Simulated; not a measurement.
# Bands, cutoff and cost in G0W0 for MgH2 (P4_2/mnm), part 2 of 2

How do accuracy and time trade against each other in G0W0 on MgH2 (P4_2/mnm)?

G0W0 on PBE, plane waves, PAW. Known limits of the many-body steps: not at the basis limit; coarse k mesh.

So far. Step 4 (395 empty bands, screening to 200 eV): Against the run with 4×4×6 mesh, 183 empty bands, screening to 120 eV, the gap moves by +0.09 eV. Step 5 (Changing the k mesh: 4×4×4 mesh, 183 empty bands …): Against the run with 4×4×6 mesh, 183 empty bands, screening to 120 eV, the gap moves by −0.003 eV.

### Step 6. Changing the frequency model: 4×4×6 mesh, 183 empty bands, screening to 120 eV, plasmon pole

A plasmon pole stands in for the full frequency dependence of the screening; this run shows what that costs in accuracy.

File input.yaml:

```yaml
crystal:
  lattice:
    - [4.5168, 0.0, 0.0]
    - [0.0, 4.5168, 0.0]
    - [0.0, 0.0, 3.0205]
  atoms:
    - { symbol: Mg, position: [0.0, 0.0, 0.0] }
    - { symbol: Mg, position: [0.5, 0.5, 0.5] }
    - { symbol: H, position: [0.306, 0.306, 0.0] }
    - { symbol: H, position: [0.194, 0.806, 0.5] }
    - { symbol: H, position: [0.694, 0.694, 0.0] }
    - { symbol: H, position: [0.806, 0.194, 0.5] }
kpoints:
  mp_grid: { grid: [4, 4, 6] }
hamiltonian:
  xc: pbe
scf:
  occupations: { method: fixed }
gw:
  n_empty_bands: 183
  ecut_chi: 120
  qp_bands: [v2, c2]
  qp_kpoints: band_edges
  screening: { model: godby_needs }
```

On the command line:

```
$ dft run input.yaml --threads 3 --pin off --max-ram 92160MiB --backend cuda --events-out ev --progress --plain --runs-dir out --devices 1 --max-vram 13GiB  # rebuilt from the run's record
```

Numbers of over 12 decimals in the logs are rounded to 6 here.

The program printed:

```text
GPUs: using 1 of 1 available (devices: 1).
[...]
GPU FFT provider: cuFFT
GPU libraries: cuBLAS 13.8.2, cuFFT 12.4.0, cuSOLVER 12.3.4
Crystal: 6 atoms, lattice volume = 61.623 Å³
Basis set: ecut = 420 eV, 1195 PW (Γ)
Bands: 18, of which v1, the nominal top of the filled ones, is band 12 counted from 1 (11 counted from 0)
Symmetry: 16 space group operations
[...]
k-points: 24 of 96
[...]
1    14      6.9939    -5.9488    -3.7532   -10.3980  0.8132     7.6937     7.6899  root
[...]
23    11      0.8681   -15.0523     2.4480   -11.1148  0.7755    -0.6445    -0.6213  root
    23    12      0.8681   -15.0523     2.4480   -11.1148  0.7755    -0.6445    -0.6213  root
    23    13      5.6488    -5.2771    -3.6317    -9.5227  0.8194     6.2656     6.2627  root
    23    14      5.6488    -5.2771    -3.6317    -9.5227  0.8194     6.2656     6.2627  root
[key lines of the parts left out:]
SCF converged after 6 iterations
Free energy (F): -3912.183862 eV
Fermi energy:    1.741094 eV
```

It took 19 s on 1 × NVIDIA H100 80GB HBM3 (shared by 6 runs) with 3 threads of AMD EPYC 7R13 (Zen 3), shared host; peak memory 1.3 GiB; 34 s of CPU time.

Numbers from this step:

```
bands summed                                 : 195
plasmon-pole fit frequency                   : 23.17 eV
RPA ε∞ on this mesh (eigenvalues)            : 3.655, 3.655, 3.667
plane waves in the screening matrix          : 181
G0W0 gap on the mesh                         : 5.909 eV
k of the valence top                         : 0, 0.25, 0
k of the conduction bottom                   : -0.5, -0.5, -0.5
starting gap on the mesh                     : 3.908 eV
least direct G0W0 gap on the computed points : 6.716 eV
```

Against the run with 4×4×6 mesh, 183 empty bands, screening to 120 eV, the gap moves by +0.013 eV.

### Step 7. Changing the files: 4×4×6 mesh, 183 empty bands, screening to 120 eV, hard PAW files

Other atomic data (hard PAW) test the pseudisation: the cutoff goes from 420 to 800 eV, with the same valence electrons.

input.yaml: that of step 6 with these lines changed.

```diff
@@ -16,2 +16,3 @@
   xc: pbe
+  pseudopotentials: { kind: paw, source: dft }
 scf:
@@ -23,2 +24,2 @@
   qp_kpoints: band_edges
-  screening: { model: godby_needs }
+  screening: { model: contour_deformation }
```

The program printed:

```text
GPUs: using 1 of 1 available (devices: 1).
[...]
GPU FFT provider: cuFFT
GPU libraries: cuBLAS 13.8.2, cuFFT 12.4.0, cuSOLVER 12.3.4
Crystal: 6 atoms, lattice volume = 61.623 Å³
Basis set: ecut = 800 eV, 3153 PW (Γ)
Bands: 18, of which v1, the nominal top of the filled ones, is band 12 counted from 1 (11 counted from 0)
Symmetry: 16 space group operations
[...]
k-points: 24 of 96
[...]
1    14      6.9618    -2.8135    -3.6281    -6.8227  0.8167     7.3445     7.3428  root
[...]
23    11      0.8374   -15.0527     2.4862   -11.1194  0.7591    -0.6458    -0.6098  root
    23    12      0.8374   -15.0527     2.4862   -11.1194  0.7591    -0.6458    -0.6098  root
    23    13      5.6125    -5.2675    -3.6303    -9.5169  0.8117     6.2355     6.2316  root
    23    14      5.6125    -5.2675    -3.6303    -9.5169  0.8117     6.2355     6.2316  root
[key lines of the parts left out:]
SCF converged after 6 iterations
Free energy (F): -3912.248565 eV
Fermi energy:    1.710160 eV
```

It took 15 s on 1 × NVIDIA H100 80GB HBM3 (shared by 6 runs) with 3 threads; peak memory 1.4 GiB.

Numbers from this step:

```yaml
bands_summed: 195
rpa_eps_infinity_on_this_mesh_eigenvalues: 3.659, 3.659, 3.671
plane_waves_in_the_screening_matrix: 181
g0w0_gap_on_the_mesh: 5.891 eV
k_of_the_valence_top: 0, 0.25, 0
k_of_the_conduction_bottom: -0.5, -0.5, -0.5
starting_gap_on_the_mesh: 3.902 eV
least_direct_g0w0_gap_on_the_computed_points: 6.684 eV
```

Against the run with 4×4×6 mesh, 183 empty bands, screening to 120 eV, the gap moves by −0.004 eV.

### Step 8. Side by side

Times are wall times on 1 × NVIDIA H100 80GB HBM3 (shared by 6 runs) with 3 threads of AMD EPYC 7R13 (Zen 3), shared host, good to a factor of about two.

| mesh | files | frequency | bands summed | cutoff (eV) | start (eV) | G0W0 (eV) | time | host memory (GiB) |
| --- | --- | --- | --- | --- | --- | --- | --- | --- |
| 4×4×6 | default PAW | contour deformation | 77 | 60 | 3.908 | 5.738 | 13 s | 1.0 |
| 4×4×6 | default PAW | contour deformation | 195 | 120 | 3.908 | 5.895 | 22 s | 1.2 |
| 4×4×6 | default PAW | contour deformation | 407 | 200 | 3.908 | 5.986 | 29 s | 1.7 |
| 4×4×4 | default PAW | contour deformation | 195 | 120 | 3.908 | 5.892 | 13 s | 1.1 |
| 4×4×6 | default PAW | plasmon pole | 195 | 120 | 3.908 | 5.909 | 19 s | 1.3 |
| 4×4×6 | hard PAW | contour deformation | 195 | 120 | 3.902 | 5.891 | 15 s | 1.4 |

The parts of the quasiparticle energy at the two band edges (eV; QP = start + Σx + Σc − Vxc):

| run | edge | start | Σx | Σc | Vxc | Z | QP |
| --- | --- | --- | --- | --- | --- | --- | --- |
| 77 bands | valence top | 1.74 | -15.27 | 2.49 | -11.70 | 0.77 | 0.66 |
| 77 bands | conduction bottom | 5.65 | -5.28 | -3.50 | -9.52 | 0.81 | 6.40 |
| 195 bands | valence top | 1.74 | -15.27 | 2.20 | -11.70 | 0.77 | 0.37 |
| 195 bands | conduction bottom | 5.65 | -5.28 | -3.63 | -9.52 | 0.81 | 6.26 |
| 407 bands | valence top | 1.74 | -15.27 | 2.08 | -11.70 | 0.77 | 0.25 |
| 407 bands | conduction bottom | 5.65 | -5.28 | -3.65 | -9.52 | 0.81 | 6.24 |

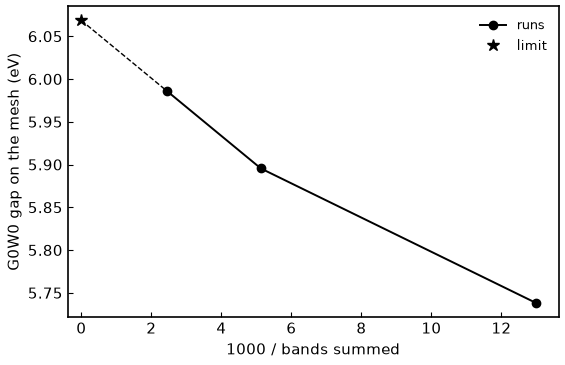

The gap against one over the number of bands; the dashed line carries the two highest rungs to the limit.

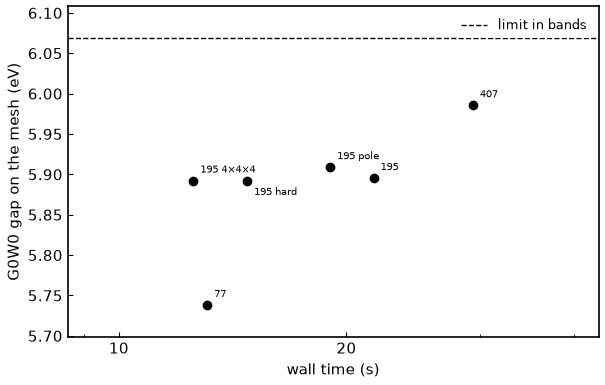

Result against wall time.

### Step 9. Summary of results

| Item | Value |
| --- | --- |
| 77 bands, 60 eV | 5.738 eV |
| 195 bands, 120 eV | 5.895 eV |
| 407 bands, 200 eV | 5.986 eV |
| estimated limit in bands and cutoff | 6.07 eV |
| mesh and start | 4×4×6, PBE |

In words: A line in one over the bands through the two highest rungs gives 6.07 eV, +0.08 eV from the top rung; the pair below gives 6.00 eV, so the estimate is still climbing. The rungs stand 0.33 eV (77 bands), 0.17 eV (195 bands) and 0.08 eV (407 bands) from it. From 77 to 407 bands the gap moves by +0.25 eV while the time grows 2.2-fold. Σc changes by −0.41 eV at the valence top and −0.16 eV at the conduction bottom, so the valence edge carries most of the change. On the 4×4×4 mesh in place of 4×4×6 the gap differs by −0.003 eV, of which −0.0001 eV is already in the start. The plasmon-pole model gives +0.01 eV against contour deformation, 1 % of the correction. Hard PAW files move the gap by −0.004 eV at equal bands and cutoff, −0.01 eV of it in the start. The cheapest rung within 0.1 eV of this estimate is that with 407 bands (29 s). The 4×4×6 mesh misses a band edge: over a band path and its finer mesh (run apart) the PBE gap is 3.72 eV, so the G0W0 gap over the zone may lie about 0.19 eV below its value on the mesh.

[Paths, hosts, dates, memory and timing lines, banners, echoed tables and standing remarks are left out of the program output.]

[Logs are printed without paths, hosts, clocks, repeated set-up lines and the standing remarks that a program may print on its own settings, such as how far it seeks lower states.]

[Runs of the session that timed out or met a known fault of the program may be left out.]

[Cells called generated may have been cut or substituted from an entry of the Crystallography Open Database or the Materials Project.]

[Hosts, paths, dates, database ids (printed as entryN), source tags and the programs' standing remarks are cut or masked in the printed files.]
